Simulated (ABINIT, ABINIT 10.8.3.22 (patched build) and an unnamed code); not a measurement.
## NaCl (Fm-3m): one GW calculation in two programs

Aim: repeat a many-body step on NaCl (Fm-3m) in a second program.

Main program and level: ABINIT 10.8.3.22 (patched build) and the unnamed code; PBE and many-body steps on it, plane waves.

The database entry behind the starting cell differs from later determinations by our own check (an axis about 0.4 % short against later determinations), so it need not match the best structure at ambient conditions.

## 1. The structure

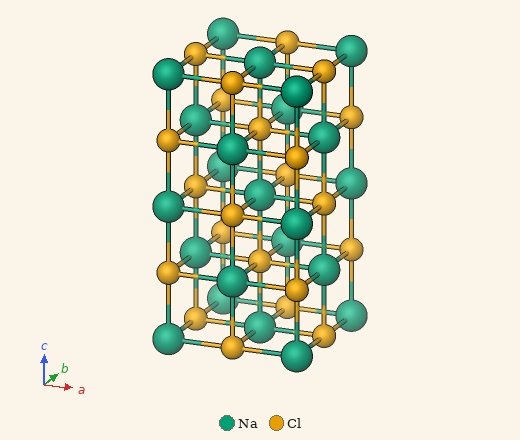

Start, viewed from a free direction; sodium teal, chlorine orange. 1×1×2 cells are drawn. This picture shows the conventional cell, with its axes. Some periodic images of atoms are drawn too.

Coordinates:

```cif
data_structure
_symmetry_space_group_name_H-M 'P 1'
_symmetry_Int_Tables_number 1
_cell_length_a 3.9739
_cell_length_b 3.9739
_cell_length_c 3.9739
_cell_angle_alpha 60.000
_cell_angle_beta 60.000
_cell_angle_gamma 60.000
_cell_volume 44.38
loop_
_atom_site_label
_atom_site_type_symbol
_atom_site_fract_x
_atom_site_fract_y
_atom_site_fract_z
_atom_site_occupancy
Na1 Na 0.00000 0.00000 0.00000 1
Cl2 Cl 0.50000 0.50000 0.50000 1
```

The cell and positions come from the Crystallography Open Database and are kept as given unless a step says otherwise.

## 2. Empty states on the mesh, 4×4×4 mesh, 88 bands

This step: ABINIT 10.8.3.22 (patched build); DFT, PBE, plane waves, norm-conserving pseudopotentials.

The sums over transitions need many empty states on a uniform mesh; this step solves for them.

The input, run.abi:

```
acell 3*1.0 Angstrom
rprim 
  0.000000000000 2.810000000000 2.810000000000
  2.810000000000 0.000000000000 2.810000000000
  2.810000000000 2.810000000000 0.000000000000
ntypat 2
znucl 11 17
natom 2
typat 1 2
xred 
  0.000000000000 0.000000000000 0.000000000000
  0.500000000000 0.500000000000 0.500000000000
pp_dirpath "pseudos"
pseudos "Na.upf, Cl.upf"
ecut 38
ngkpt 4 4 4
nshiftk 1
shiftk 0 0 0
kptopt 1
chksymbreak 0
iscf -2
irdden 1
istwfk *1
nband 88
nbdbuf 8
tolwfr 1e-09
nstep 60
prtvol 0
indata_prefix "in"
outdata_prefix "out"
tmpdata_prefix "tmp"
```

Launch:

```bash
$ abinit run.abi > log
```

Numbers of over 12 decimals in the logs are rounded to 6 here.

Log:

```text
.Version 10.8.3.22 of ABINIT. v10.8.2 released Aug 2026.

 Symmetries : space group Fm -3 m (#225); Bravais cF (face-center cubic)
[... echo of the input left out ...]
== DATASET  1 ==================================================================
-   mpi_nproc: 1, omp_nthreads: -1 (-1 if OMP is not activated)

--- !DatasetInfo
iteration_state: {dtset: 1, }
dimensions: {natom: 2, nkpt: 8, mband: 88, nsppol: 1, nspinor: 1, nspden: 1, mpw: 3383, }
cutoff_energies: {ecut:  38.0, pawecutdg:  -1.0, }
[...]
2.80427    2.88683    2.90839    2.90839    2.90839    2.91871    2.91871    2.91871
   3.02479    3.02479    3.02479    3.04581    3.10904    3.10905    3.18257    3.18592
 prteigrs : prtvol=0 or 1, do not print more k-points.

== END DATASET(S) ==============================================================
================================================================================

 -outvars: echo values of variables after computation  --------
            nband          88
             nkpt           8
          spgroup         225
 [... the other variables as echoed above ...]

 Calculation completed.
```

The job ended after 47 s (1 MPI rank of Intel Xeon Platinum 8375C at 2.90GHz (Ice Lake), shared host; peak memory 0.1 GiB).

This step gave:

* gap: 5.150 eV
* k of the valence top: 0, 0, 0
* k of the conduction bottom: 0, 0, 0
* least direct gap: 5.150 eV
* k points computed: 8
* lowest point of the top converged band, above the valence top: 76.1511 eV

On this mesh the gap is 5.150 eV.

The density comes from a self-consistent run that is not shown.

## 3. Screening, 4×4×4 mesh, 37 bands, screening to 114.3 eV

The RPA dielectric matrix is built and inverted for each q.

This step: RPA screening on PBE, plane waves, norm-conserving pseudopotentials.

run.abi: that of step 2 with these lines changed.

```diff
@@ -20,10 +20,11 @@
 chksymbreak 0
-iscf -2
-irdden 1
 istwfk *1
-nband 88
-nbdbuf 8
-tolwfr 1e-09
-nstep 60
-prtvol 0
+occopt 1
+irdwfk 1
+optdriver 3
+nband 37
+ecuteps 4.2
+inclvkb 2
+awtr 1
+symchi 1
 indata_prefix "in"
```

Launch:

```bash
$ abinit run.abi > log
```

Log:

```text
.Version 10.8.3.22 of ABINIT. v10.8.2 released Aug 2026.

 Symmetries : space group Fm -3 m (#225); Bravais cF (face-center cubic)
[... echo of the input left out ...]
== DATASET  1 ==================================================================
-   mpi_nproc: 1, omp_nthreads: -1 (-1 if OMP is not activated)

--- !DatasetInfo
iteration_state: {dtset: 1, }
dimensions: {natom: 2, nkpt: 8, mband: 37, nsppol: 1, nspinor: 1, nspden: 1, mpw: 3383, }
cutoff_energies: {ecut:  38.0, pawecutdg:  -1.0, }
electrons: {nelect:   1.60000000E+01, charge:   0.00000000E+00, occopt:   1.00000000E+00, tsmear:   1.00000000E-02, }

 SCREENING: Calculation of the susceptibility and dielectric matrices

 Based on a program developped by R.W. Godby, V. Olevano, G. Onida, and L. Reining.
 Incorporated in ABINIT by V. Olevano, G.-M. Rignanese, and M. Torrent.
.Using double precision arithmetic ; gwpc =  8

[... cell and pseudopotentials left out ...]
--------------------------------------------------------------------------------

 ==== K-mesh for the wavefunctions ====
 Number of points in the irreducible wedge :     8
[... list of points left out ...]
 Together with 48 symmetry operations and time-reversal symmetry
 yields    64 points in the full Brillouin Zone.

 ==== Q-mesh for the screening function ====
 Number of points in the irreducible wedge :     8
[... list of points left out ...]
 Together with 48 symmetry operations and time-reversal symmetry
 yields    64 points in the full Brillouin Zone.

 setmesh: FFT mesh size selected  =    27x   27x   27
          total number of points  =        19683

 vcoul_init : cutoff-mode = AUXILIARY_FUNCTION
 q-points for optical limit:   1
     1)      0.000010    0.000020    0.000030

- screening: taking advantage of time-reversal symmetry
- Maximum band index for partially occupied states nbvw = 8
- Remaining bands to be divided among processors   nbcw = 29
- Number of bands treated by each node ~29

 Number of electrons calculated from density =   16.0000; Expected =   16.0000
 average of density, n =  0.053429
 r_s =    1.6471
 omega_plasma =   22.2968 [eV]

 calculating chi0 at frequencies [eV] :
  1    0.000000E+00    0.000000E+00
  2    0.000000E+00    2.229681E+01

--------------------------------------------------------------------------------
  q-point number  1        q = ( 0.000000, 0.000000, 0.000000) [r.l.u.]
--------------------------------------------------------------------------------
[... chi0 elements left out ...]
 For q-point:  0.000010 0.000020 0.000030
  dielectric constant =   2.3604
  dielectric constant without local fields =   2.7744

  Average fulfillment of the sum rule on Im[epsilon] for q-point    1 :     35.73  [%]
[... wings left out ...]
  q-point number  2        q = ( 0.250000, 0.000000, 0.000000) [r.l.u.]
--------------------------------------------------------------------------------
[... chi0 elements left out ...]
  Average fulfillment of the sum rule on Im[epsilon] for q-point    2 :     49.23  [%]

 [... 6 further q-points ...]
```

The job ended after 11 s (1 MPI rank; peak memory 0.19 GiB).

Numbers from this step:

| Item | Value |
| --- | --- |
| ε∞ with local fields, on this mesh, along the program's q direction | 2.360 |
| the same without local fields | 2.774 |
| plasma frequency | 22.30 eV |
| plane waves in the screening matrix | 113 |

Local fields lower ε∞ by 15 %. On a Γ-centred mesh this coarse the value itself is usually too large, while a short band sum pulls it down.

## 4. ABINIT, norm-conserving, Godby-Needs plasmon pole

The self-energy is evaluated for the states that the input lists, and the levels follow from it, in one-shot runs by the linearised quasiparticle equation.

This step: G0W0 on PBE, plane waves, norm-conserving pseudopotentials.

run.abi: that of step 3 with these lines changed.

```diff
@@ -23,8 +23,15 @@
 irdwfk 1
-optdriver 3
+optdriver 4
 nband 37
+gwcalctyp 0
+ecutsigx 38
+symsigma 1
+nkptgw 1
+kptgw 
+  0.0000000000 0.0000000000 0.0000000000
+bdgw 
+  6 12
 ecuteps 4.2
-inclvkb 2
-awtr 1
-symchi 1
+irdscr 1
+ppmodel 1
 indata_prefix "in"
```

Launch:

```bash
$ abinit run.abi > log
```

Log:

```text
.Version 10.8.3.22 of ABINIT. v10.8.2 released Aug 2026.

 Symmetries : space group Fm -3 m (#225); Bravais cF (face-center cubic)
[... echo of the input left out ...]
== DATASET  1 ==================================================================
-   mpi_nproc: 1, omp_nthreads: -1 (-1 if OMP is not activated)

--- !DatasetInfo
iteration_state: {dtset: 1, }
dimensions: {natom: 2, nkpt: 8, mband: 37, nsppol: 1, nspinor: 1, nspden: 1, mpw: 3383, }
cutoff_energies: {ecut:  38.0, pawecutdg:  -1.0, }
electrons: {nelect:   1.60000000E+01, charge:   0.00000000E+00, occopt:   1.00000000E+00, tsmear:   1.00000000E-02, }

 SIGMA: Calculation of the GW corrections

 Based on a program developped by R.W. Godby, V. Olevano, G. Onida, and L. Reining.
 Incorporated in ABINIT by V. Olevano, G.-M. Rignanese, and M. Torrent.
.Using double precision arithmetic ; gwpc =  8

[... cell and pseudopotentials left out ...]
--------------------------------------------------------------------------------

 ==== K-mesh for the wavefunctions ====
 Number of points in the irreducible wedge :     8
[... list of points left out ...]
 Together with 48 symmetry operations and time-reversal symmetry
 yields    64 points in the full Brillouin Zone.

 ==== Q-mesh for screening function ====
 Number of points in the irreducible wedge :     8
[... list of points left out ...]
 Together with 48 symmetry operations and time-reversal symmetry
 yields    64 points in the full Brillouin Zone.

 vcoul_init : cutoff-mode = AUXILIARY_FUNCTION
 q-points for optical limit:   1
     1)      0.000010    0.000020    0.000030
 setmesh: FFT mesh size selected  =    45x   45x   45
          total number of points  =        91125

 Number of electrons calculated from density =   16.0000; Expected =   16.0000
 average of density, n =  0.053429
 r_s =    1.6471
 omega_plasma =   22.2968 [eV]

 === KS Band Gaps ===
  >>>> For spin  1
   Minimum direct gap =   5.1497 [eV], located at k-point      :   0.0000  0.0000  0.0000
   Fundamental gap    =   5.1497 [eV], Top of valence bands at :   0.0000  0.0000  0.0000
                                       Bottom of conduction at :   0.0000  0.0000  0.0000
 SIGMA fundamental parameters:
 PLASMON POLE MODEL  1
 number of plane-waves for SigmaX                 3383
 number of plane-waves for SigmaC and W            113
 number of plane-waves for wavefunctions          3383
 number of bands                                    37
 number of independent spin polarizations            1
 number of spinorial components                      1
 number of k-points in IBZ                           8
 number of q-points in IBZ                           8
 number of symmetry operations                      48
 number of k-points in BZ                           64
 number of q-points in BZ                           64
 number of frequencies for dSigma/dE                 9
 frequency step for dSigma/dE [eV]                0.25
 number of omega for Sigma on real axis              0
 max omega for Sigma on real axis  [eV]           0.00
 zcut for avoiding poles [eV]                     0.10

 EPSILON^-1 parameters (SCR file):
 dimension of the eps^-1 matrix on file            113
 dimension of the eps^-1 matrix used               113
 number of plane-waves for wavefunctions          3383
 number of bands                                    37
 number of q-points in IBZ                           8
 number of frequencies                               2
 number of real frequencies                          1
 number of imag frequencies                          1

 matrix elements of self-energy operator (all in [eV])

 Perturbative Calculation

--- !SelfEnergy_ee
iteration_state: {dtset: 1, }
kpoint     : [   0.000,    0.000,    0.000, ]
spin       : 1
KS_gap     :    5.150
QP_gap     :    7.917
Delta_QP_KS:    2.767
data: !SigmaeeData |
     Band     E0 <VxcDFT>   SigX SigC(E0)      Z dSigC/dE  Sig(E)    E-E0       E
        6  -0.539 -14.493 -18.927   2.387   0.816  -0.226 -16.163  -1.669  -2.208
        7  -0.539 -14.493 -18.927   2.387   0.816  -0.226 -16.163  -1.669  -2.208
        8  -0.539 -14.493 -18.927   2.387   0.816  -0.226 -16.163  -1.669  -2.208
        9   4.611  -8.178  -4.163  -2.748   0.867  -0.154  -7.080   1.098   5.709
       10  10.523  -8.376  -3.599  -2.834   0.860  -0.163  -6.706   1.671  12.194
       11  10.523  -8.376  -3.599  -2.834   0.860  -0.163  -6.706   1.671  12.194
       12  10.523  -8.376  -3.599  -2.834   0.860  -0.163  -6.706   1.671  12.194

== END DATASET(S) ==============================================================
================================================================================

 -outvars: echo values of variables after computation  --------
           etotal      0.0000000000E+00
            nband          37
             nkpt           8
          spgroup         225
 [... the other variables as echoed above ...]

 Calculation completed.
```

Elapsed: 3.9 s, on 1 MPI rank; peak memory 0.23 GiB.

This step gave:

```yaml
g0w0_gap_on_the_points_computed: 7.917 eV
starting_gap_on_the_mesh: 5.150 eV
k_of_the_valence_top: 0, 0, 0
k_of_the_conduction_bottom: 0, 0, 0
z_at_the_valence_top: 0.816
z_at_the_conduction_bottom: 0.867
least_direct_g0w0_gap_on_the_computed_points: 7.917 eV
```

The gap on the mesh goes from 5.15 eV to 7.92 eV, a correction of +2.77 eV.

## 5. Screening, 4×4×4 mesh, 37 bands, screening to 114.3 eV

This step: RPA screening on PBE, plane waves, norm-conserving pseudopotentials.

run.abi: that of step 4 with these lines changed.

```diff
@@ -23,15 +23,14 @@
 irdwfk 1
-optdriver 4
+optdriver 3
 nband 37
-gwcalctyp 0
-ecutsigx 38
-symsigma 1
-nkptgw 1
-kptgw 
-  0.0000000000 0.0000000000 0.0000000000
-bdgw 
-  6 12
 ecuteps 4.2
-irdscr 1
-ppmodel 1
+inclvkb 2
+awtr 1
+symchi 1
+gwcalctyp 2
+nfreqre 16
+freqremax 40 eV
+nfreqim 8
+spmeth 1
+nomegasf 120
 indata_prefix "in"
```

Launch:

```bash
$ abinit run.abi > log
```

Log:

```text
.Version 10.8.3.22 of ABINIT. v10.8.2 released Aug 2026.

 Symmetries : space group Fm -3 m (#225); Bravais cF (face-center cubic)
[... echo of the input left out ...]
== DATASET  1 ==================================================================
-   mpi_nproc: 1, omp_nthreads: -1 (-1 if OMP is not activated)

--- !DatasetInfo
iteration_state: {dtset: 1, }
dimensions: {natom: 2, nkpt: 8, mband: 37, nsppol: 1, nspinor: 1, nspden: 1, mpw: 3383, }
cutoff_energies: {ecut:  38.0, pawecutdg:  -1.0, }
electrons: {nelect:   1.60000000E+01, charge:   0.00000000E+00, occopt:   1.00000000E+00, tsmear:   1.00000000E-02, }

 SCREENING: Calculation of the susceptibility and dielectric matrices

 Based on a program developped by R.W. Godby, V. Olevano, G. Onida, and L. Reining.
 Incorporated in ABINIT by V. Olevano, G.-M. Rignanese, and M. Torrent.
.Using double precision arithmetic ; gwpc =  8

[... cell and pseudopotentials left out ...]
--------------------------------------------------------------------------------

 ==== K-mesh for the wavefunctions ====
 Number of points in the irreducible wedge :     8
[... list of points left out ...]
 Together with 48 symmetry operations and time-reversal symmetry
 yields    64 points in the full Brillouin Zone.

 ==== Q-mesh for the screening function ====
 Number of points in the irreducible wedge :     8
[... list of points left out ...]
 Together with 48 symmetry operations and time-reversal symmetry
 yields    64 points in the full Brillouin Zone.

 setmesh: FFT mesh size selected  =    27x   27x   27
          total number of points  =        19683

 vcoul_init : cutoff-mode = AUXILIARY_FUNCTION
 q-points for optical limit:   1
     1)      0.000010    0.000020    0.000030

- screening: taking advantage of time-reversal symmetry
- Maximum band index for partially occupied states nbvw = 8
- Remaining bands to be divided among processors   nbcw = 29
- Number of bands treated by each node ~29

 Number of electrons calculated from density =   16.0000; Expected =   16.0000
 average of density, n =  0.053429
 r_s =    1.6471
 omega_plasma =   22.2968 [eV]

 calculating chi0 at frequencies [eV] :
  1    0.000000E+00    0.000000E+00
  2    2.666667E+00    0.000000E+00
  3    5.333333E+00    0.000000E+00
[...]
23    0.000000E+00    5.678611E+01
 24    0.000000E+00    7.995545E+01

--------------------------------------------------------------------------------
  q-point number  1        q = ( 0.000000, 0.000000, 0.000000) [r.l.u.]
--------------------------------------------------------------------------------
[... chi0 elements left out ...]
  [... further frequencies ...]

 No. of calculated frequencies >  15, stop printing
 For q-point:  0.000010 0.000020 0.000030
  dielectric constant =   2.3629
  dielectric constant without local fields =   2.7780

  Average fulfillment of the sum rule on Im[epsilon] for q-point    1 :     35.73  [%]
[... wings left out ...]
  q-point number  2        q = ( 0.250000, 0.000000, 0.000000) [r.l.u.]
--------------------------------------------------------------------------------
[... chi0 elements left out ...]
  [... further frequencies ...]

 No. of calculated frequencies >  15, stop printing
  Average fulfillment of the sum rule on Im[epsilon] for q-point    2 :     49.23  [%]

 [... 6 further q-points ...]
```

Elapsed: 15 s, on 1 MPI rank; peak memory 0.21 GiB.

Numbers from this step:

```yaml
eps_infinity_with_local_fields_on_this_mesh_along_the_program_s_q_direction: 2.363
the_same_without_local_fields: 2.778
plasma_frequency: 22.30 eV
plane_waves_in_the_screening_matrix: 113
```

(Part 1 of 2 ends here.)

[Paths, hosts, dates, memory and timing lines, banners, echoed tables and standing remarks are left out of the program output.]

[Logs are printed without paths, hosts, clocks, repeated set-up lines and the standing remarks that a program may print on its own settings, such as how far it seeks lower states.]

[Runs of the session that timed out or met a known fault of the program may be left out.]

[Hosts, paths, dates, database ids (printed as entryN), source tags and the programs' standing remarks are cut or masked in the printed files.]

[G0W0 gaps are taken among the corrected bands and points alone; a level outside them can change the order at an edge.]

[Where the unnamed code stands beside ABINIT at settings called matched, ABINIT's density can come from a denser mesh and the files from another edition; pairs whose starting gaps differed by over 0.03 eV were left out, so agreement reads better than it is.]
